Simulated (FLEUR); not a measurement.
## MoS₂: 5 runs along one coordinate

System: MoS₂ (P-3m1, 3 atoms in the cell).
Method: Kohn-Sham DFT of a periodic cell, LDA, all-electron, no spin polarisation (FLEUR MaX-R8.1 (later development tree)).

The 5 runs differ only in the geometry, by an even scaling of the cell at fixed fractional positions. The structure derives from a Materials Project entry.

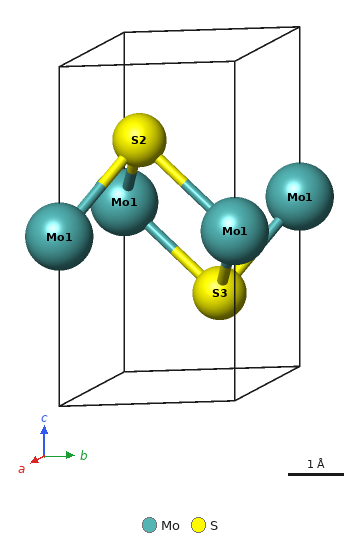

Figure 1. The structure of run 3 (ball-and-stick view of the cell of the calculation, seen slightly off an axis; atoms are numbered from 1 in the order of the input).

## Input of run 3
```
<?xml version="1.0" encoding="UTF-8" standalone="no"?>
<fleurInput fleurInputVersion="0.39">
   <comment>
      MoS2                                                                                                
   </comment>
   <calculationSetup>
      <cutoffs Kmax="5.57" Gmax="17.3" GmaxXC="17.3" numbands="0"/>
      <scfLoop itmax="60" minDistance="0.00001" maxIterBroyd="15" imix="Anderson" alpha="0.05" precondParam="0.0" spinf="2.0" sdNocoIR="T"/>
      <coreElectrons ctail="T" frcor="F" kcrel="0" coretail_lmax="0"/>
      <xcFunctional name="vwn" relativisticCorrections="F"/>
      <magnetism jspins="1"/>
      <soc l_soc="F" theta="0.0" phi="0.0" spav="F"/>
      <expertModes spex="0" secvar="F"/>
      <geometryOptimization l_f="F" forcealpha="1.0" forcemix="BFGS" epsdisp="0.00001" epsforce="0.00001"/>
      <ldaU l_linMix="F" mixParam="0.05" spinf="1.0"/>
   </calculationSetup>
   <cell>
      <bzIntegration valenceElectrons="26.0" mode="hist" fermiSmearingEnergy="0.00183747">
         <kPointListSelection listName="default-1"/>
         <!-- k-points included here -->
         <xi:include xmlns:xi="http://www.w3.org/2001/XInclude" href="kpts.xml"> </xi:include>
      </bzIntegration>
      <!-- symmetry operations included here -->
      <xi:include xmlns:xi="http://www.w3.org/2001/XInclude" href="sym.xml"> </xi:include>
      <bulkLattice scale="1.0000000000">
         <bravaisMatrix>
            <row-1>    6.0990240982762058     0.0000000000000000     0.0000000000000000</row-1>
            <row-2>   -3.0495120491381029     5.2819098072880326     0.0000000000000000</row-2>
            <row-3>    0.0000000000000000     0.0000000000000000    11.9288459326171079</row-3>
         </bravaisMatrix>
      </bulkLattice>
   </cell>
   <atomSpecies>
      <species name="Molybdenum (Mo)" element="Mo" atomicNumber="42">
         <mtSphere radius="2.35" gridPoints="801" logIncrement="0.016"/>
         <atomicCutoffs lmax="10" lnonsphr="8"/>
         <electronConfig flipSpins="F">
            <coreConfig>(1s1/2) (2s1/2) (2p1/2) (2p3/2) (3s1/2) (3p1/2) (3p3/2) (3d3/2) (3d5/2)</coreConfig>
            <valenceConfig>(4s1/2) (4p1/2) (4p3/2) (5s1/2) (4d3/2) (4d5/2)</valenceConfig>
            <stateOccupation state="(5s1/2)" spinUp="0.500000" spinDown="0.500000"/>
            <stateOccupation state="(4d3/2)" spinUp="1.000000" spinDown="1.000000"/>
            <stateOccupation state="(4d5/2)" spinUp="1.500000" spinDown="1.500000"/>
         </electronConfig>
         <energyParameters s="5" p="5" d="4" f="4"/>
         <lo type="SCLO" l="0" n="4" eDeriv="0"/>
         <lo type="SCLO" l="1" n="4" eDeriv="0"/>
         <lo type="SCLO" l="1" n="4" eDeriv="1"/>
         <lo type="SCLO" l="2" n="4" eDeriv="2"/>
         <lo type="SCLO" l="3" n="4" eDeriv="2"/>
      </species>
      <species name="Sulfur (S)" element="S" atomicNumber="16">
         <mtSphere radius="1.76" gridPoints="603" logIncrement="0.019"/>
         <atomicCutoffs lmax="8" lnonsphr="6"/>
         <electronConfig flipSpins="F">
            <coreConfig>(1s1/2) (2s1/2) (2p1/2) (2p3/2)</coreConfig>
            <valenceConfig>(3s1/2) (3p1/2) (3p3/2)</valenceConfig>
            <stateOccupation state="(3p1/2)" spinUp="0.666667" spinDown="0.666667"/>
            <stateOccupation state="(3p3/2)" spinUp="1.333333" spinDown="1.333333"/>
         </electronConfig>
         <energyParameters s="3" p="3" d="3" f="4"/>
         <lo type="SCLO" l="0" n="3" eDeriv="2"/>
         <lo type="SCLO" l="1" n="3" eDeriv="2"/>
         <lo type="SCLO" l="2" n="3" eDeriv="2"/>
         <lo type="SCLO" l="3" n="4" eDeriv="2"/>
      </species>
   </atomSpecies>
   <atomGroups>
      <atomGroup species="Molybdenum (Mo)">
         <relPos label="                   1">.0000000000 .0000000000 1.000/2.000</relPos>
         <force calculate="T" relaxXYZ="TTT"/>
      </atomGroup>
      <atomGroup species="Sulfur (S)">
         <relPos label="                   2">-1.000/3.000 1.000/3.000 -.2553193200</relPos>
         <relPos label="                   3">1.000/3.000 -1.000/3.000 .2553193200</relPos>
         <force calculate="T" relaxXYZ="TTT"/>
      </atomGroup>
   </atomGroups>
   <output dos="F" band="F" slice="F">
      <checks vchk="F" cdinf="F"/>
      <bandDOS minEnergy="-.5*Htr" maxEnergy="0.5*Htr" sigma="0.015" storeEVData="T"/>
      <vacuumDOS vacdos="F" integ="F" star="F" nstars="0" locx1="0.0" locy1="0.0" locx2="0.0" locy2="0.0" nstm="0" tworkf="0.0"/>
      <unfoldingBand unfoldBand="F" supercellX="1" supercellY="1" supercellZ="1"/>
      <plotting iplot="0" polar="F">
         <plot TwoD="T" vec1="  1.0  0.0  0.0" vec2="  0.0  1.0  0.0" vec3="  0.0  0.0  1.0" zero="  0.0  0.0  0.0" file="plot"/>
      </plotting>
      <chargeDensitySlicing numkpt="0" minEigenval="0.0" maxEigenval="0.0" nnne="0" pallst="F"/>
      <specialOutput eonly="F"/>
      <moessbauerParams electricFieldGradient="T" isomerShift="T" coreHyperfine="T" valenceHyperfine="T"/>
      <magneticCircularDichroism mcd="F" energyLo="-10.0" energyUp="0.0"/>
   </output>
  <!-- We include the file relax.xml here to enable relaxations (see documentation) -->
  <xi:include xmlns:xi="http://www.w3.org/2001/XInclude" href="relax.xml"> <xi:fallback/> </xi:include>
</fleurInput>
```

Command:
```bash
inpgen -f crystal.txt -profile fastHighL; fleur_MPI
```

Run 4 has the same physical settings and fractional positions; its lattice vectors (Å) are:
```
   3.269936    0.000000    0.000000
  -1.634968    2.831848    0.000000
   0.000000    0.000000    6.395542
```

## Results, with one run withheld

```csv
run,volume per atom (Å³),"free energy per atom, from the lowest run given (meV)"
1,17.843,2.58
2,18.222,0.00
3,18.982,15.92
4,19.741,?
5,20.120,82.00
```

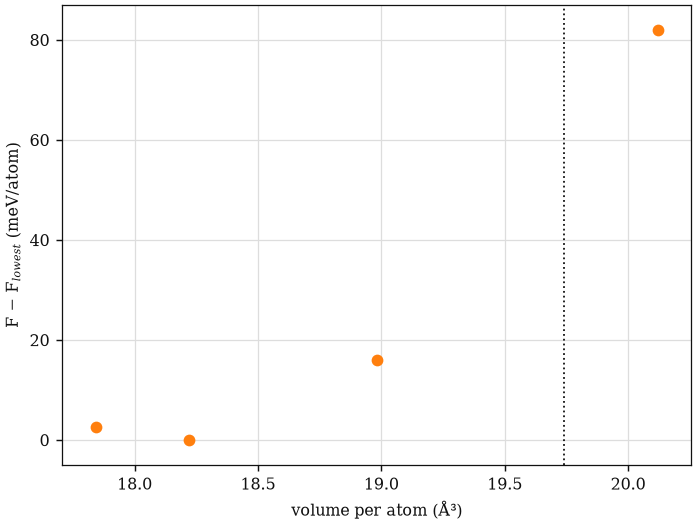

Figure 2. Free energy per atom of the runs given; the dotted line marks run 4.

Estimate the energy of run 4 from the others.

A quadratic polynomial in V^(−2/3) (the Birch–Murnaghan form), fitted to the 4 runs given, misses them by at most 0.05 meV per atom. With x = V^(−2/3) − 0.14164 Å⁻², it reads F = 8.6068 − 5571.6 x + 8.9667e+05 x² (meV per atom). At run 4 it gives 55.09 meV per atom, and the run itself gives 55.16. The fit has its minimum at 18.159 Å³ per atom, where V d²F/dV² gives 147 GPa. Cell shape and fractional positions are held, so this is the stiffness under even scaling; the relaxed bulk modulus wasn't computed and can be far lower in a crystal of layers, chains or molecules like this one.

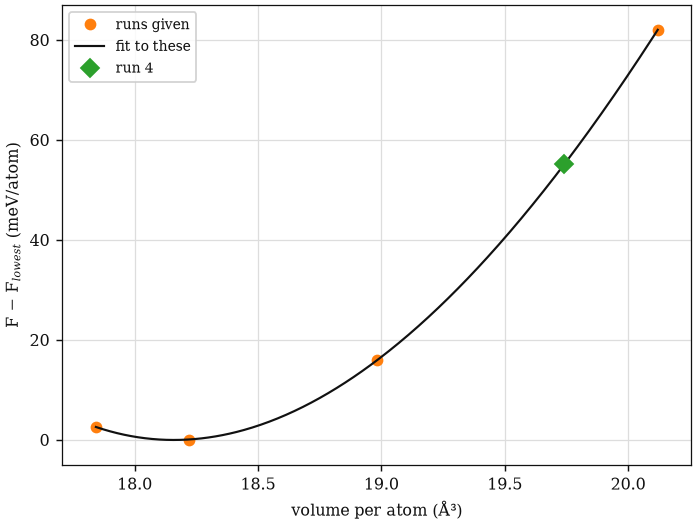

Figure 3. The fit and the withheld run.

## Output (run 4)
```
Welcome to FLEUR        (www.flapw.de)
      MaX-Release 8.1          (www.max-centre.eu)

 ========== k-point set info ==========
 Selected k-point list: default-1
 k-point list type: mesh
 9 x 9 x 4
 Number of k points: 43

 ------------Calculation Setup---------------------------
 Number of MPI-tasks      :            1
 Number of PE/node        :            1
 Number of OMP-threads    :            1
 Most efficient MPI parallelization for:
           1          43
 Additional eigenvalue parallelization possible
 Number of basis functions:         1302
 Approximate size of matrices (H+S) per k-point:         0.025 GB
 --------------------------------------------------------

 Iteration:     1   Distance:      15.16206508 me/bohr^3

 Iteration:     2   Distance:      12.26411312 me/bohr^3

 Iteration:     3   Distance:       5.60458303 me/bohr^3

 Iteration:     4   Distance:      10.66981918 me/bohr^3

 Iteration:     5   Distance:       3.65735723 me/bohr^3

 Iteration:     6   Distance:       2.45565234 me/bohr^3

 Iteration:     7   Distance:       1.86316971 me/bohr^3

 Iteration:     8   Distance:       0.29691366 me/bohr^3

 Iteration:     9   Distance:       0.15959115 me/bohr^3

 Iteration:    10   Distance:       0.09994779 me/bohr^3

 Iteration:    11   Distance:       0.03892133 me/bohr^3

 Iteration:    12   Distance:       0.00983317 me/bohr^3

 Iteration:    13   Distance:       0.00538880 me/bohr^3

 Iteration:    14   Distance:       0.00101373 me/bohr^3

 Iteration:    15   Distance:       0.00014169 me/bohr^3

 Iteration:    16   Distance:       0.00013286 me/bohr^3

 Iteration:    17   Distance:       0.00004124 me/bohr^3

 Iteration:    18   Distance:       0.00001196 me/bohr^3

 Iteration:    19   Distance:       0.00000516 me/bohr^3

 ********************************************************************
 Run finished successfully
 Stop message:
   all done
 ********************************************************************
```

Cost: 5 timed runs behind this (LDA equation of state; inputs of 3 atoms) needed 5.1 to 6.8 min of wall time each (median 5.9 min), on one thread of Intel Xeon Platinum 8488C (Sapphire Rapids). The hosts were shared, so the times are rough.
